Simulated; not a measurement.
# BaS: valence photoemission at four photon energies

BaS, cubic, space group Fm3̄m (No. 225), a = 6.388 Å. Computed with PBEsol and spin–orbit coupling (a plane-wave cutoff of 420 eV and 8 × 8 × 8 k-points); the density of states was taken on 14 × 14 × 14 k-points. Each shell's density of states is weighted with its atomic cross section and its angular factor (linearly polarised light, analyser at 30°) and broadened (Gaussian of 0.45 eV, Lorentzian of 0.2 eV growing by 0.03 eV per eV of depth).

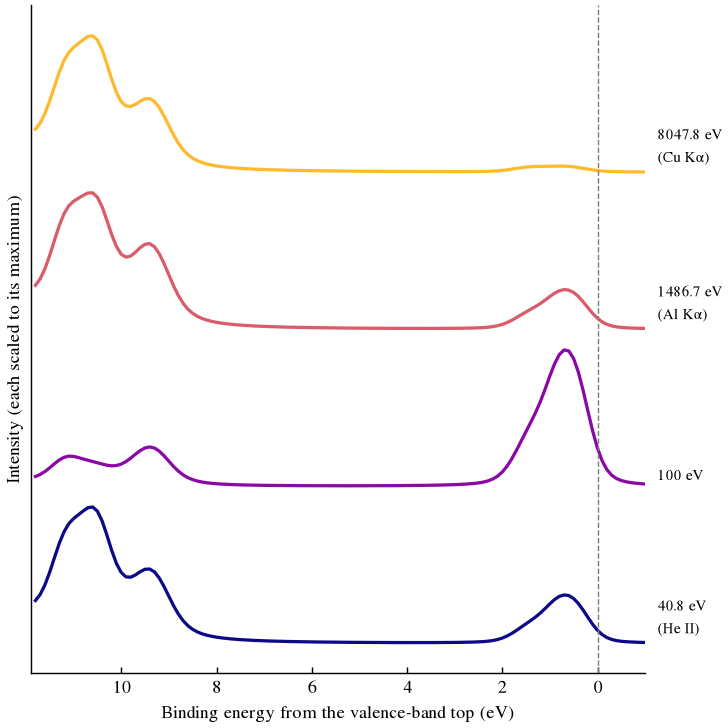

Shares of the plotted intensity:

```
    photon energy  Ba 5p (%)  S 3p (%)  S 3s (%)
  40.8 eV (He II)         66        15        15
           100 eV          9        68        23
1486.7 eV (Al Kα)         63        13        21
8047.8 eV (Cu Kα)         79         2        17
```

The strongest peak in the plot lies at 10.6 eV for 40.8 eV photons and at 0.7 eV for 100 eV photons. Ba 5p gives 66 % of the plotted intensity at 40.8 eV and 79 % at 8047.8 eV. The share of Ba 5p dips to 9 % at 100 eV. Other strong lines lie outside the plot: Ba 5p at 12.7 eV (with 40.8, 1486.7 and 8047.8 eV photons) and Ba 5s at 25.9 eV (with 1486.7 and 8047.8 eV photons).

Kohn–Sham levels stand in for ionisation energies here, which is an approximation.

Run time: 16 s on 4 threads of Intel Xeon at 2.60GHz (Ice Lake), shared host (SCF, bands and DOS, PBEsol, spin-orbit, BaS, 2 atoms, k-mesh 8×8×8, cutoff 420 eV, dense mesh 14×14×14).
